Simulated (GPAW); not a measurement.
# A resonance of the Cu K edge of Cu (Copper, Fm-3m) against bond length

The cell was scaled uniformly, with the atoms at fixed fractional places, and the Cu K spectrum of atom 1 (12 Cu at 2.56 Å (cuboctahedral, site symmetry m-3m) at V × 1) was computed each time (GPAW, LDA, excited-electron core hole (neutral cell), 13-atom cell with 5.7 Å between holes, 7×7×7 k points, dipole transitions, Gaussian full width 1.55 eV up to 4 eV, rising linearly to 3.5 eV at 25 eV). One of the maxima over 12 eV that can be followed through the series is drawn at random; its energy counts from each run's own zero, the lowest empty level, and is refined by a parabola through three grid points.

| volume | nearest distance R (Å) | maximum (eV) |
| --- | --- | --- |
| V × 0.94 | 2.504 | 23.00 |
| V × 0.97 | 2.530 | 22.59 |
| V × 1 | 2.556 | 22.18 |
| V × 1.03 | 2.582 | ? |
| V × 1.06 | 2.606 | 21.40 |

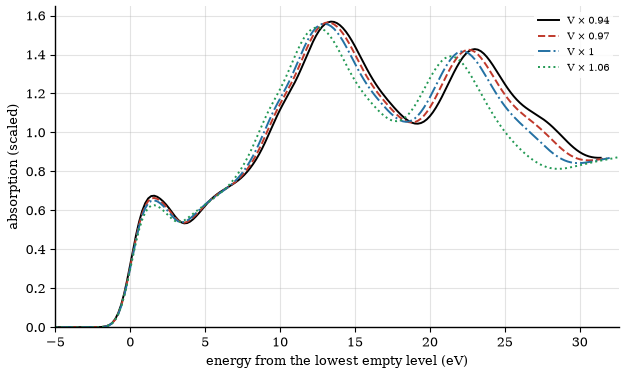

The spectra of the runs whose value is given.

A scattering resonance should follow E = a + b/R². Fit this to the given rows and predict the maximum at V × 1.03.

With x = 1/R²: 0.15949, 0.15623, 0.15307 and 0.14725 Å⁻², mean 0.15401; the mean of E is 22.293 eV. Σ(x − x̄)(E − Ē) = 0.01068 and Σ(x − x̄)² = 8.154e-05, so b = 130.9 eV Å² and a = 22.293 − 130.9 × 0.15401 = 2.13 eV. The line passes the given rows within 0.01 eV. At R = 2.582 Å, x = 0.15000 and E = 21.77 eV. The run gives 21.79 eV: the interpolation misses by -0.02 eV, against a total move of 1.60 eV over the series. The offset a shouldn't be read as the rule's energy origin: the zero itself moves with volume. Over so small a range of R any smooth trend fits this form. The script folds with a Gaussian, whereas the core hole's own line is a Lorentzian, so the onset is too steep and the first peak too high. The holes are only 5.7 Å apart, so the shape is probably not converged with cell size; no larger cell was run here.

Wall times in the study that this comes from, which may hold more runs than are used here (GPAW, LDA, Cu, cutoff 430 eV), all on 4 MPI ranks of Arm Neoverse V1, shared host:

| run | atoms | k-mesh | spectrum's k-mesh | empty bands | core hole | wall time |
| --- | --- | --- | --- | --- | --- | --- |
| SCF | 1 | 12×12×12 | – | – | – | 7.8 s |
| core-level spectrum | 13 | 5×5×5 | 7×7×7 | 94 | XCH | 3.7 min |
| core-level spectrum | 13 | 5×5×5 | 7×7×7 | 89 | XCH | 3.4 min |
| core-level spectrum | 13 | 5×5×5 | 7×7×7 | 92 | XCH | 3.7 min |
| core-level spectrum | 13 | 5×5×5 | 7×7×7 | 97 | XCH | 3.9 min |
| core-level spectrum | 13 | 5×5×5 | 7×7×7 | 100 | XCH | 4 min |

[Hosts, paths, dates, database ids (printed as entryN), source tags and the programs' standing remarks are cut or masked in the printed files.]

[Lists of maxima count a maximum above −3 eV only where it reaches 4 % of the highest in the window and stands out from its surroundings by 2 % of it (1.5 % where it reaches 55 %); shoulders and weaker maxima are passed over, and of the rest the first, up to two pre-edge ones and the few strongest are named.]
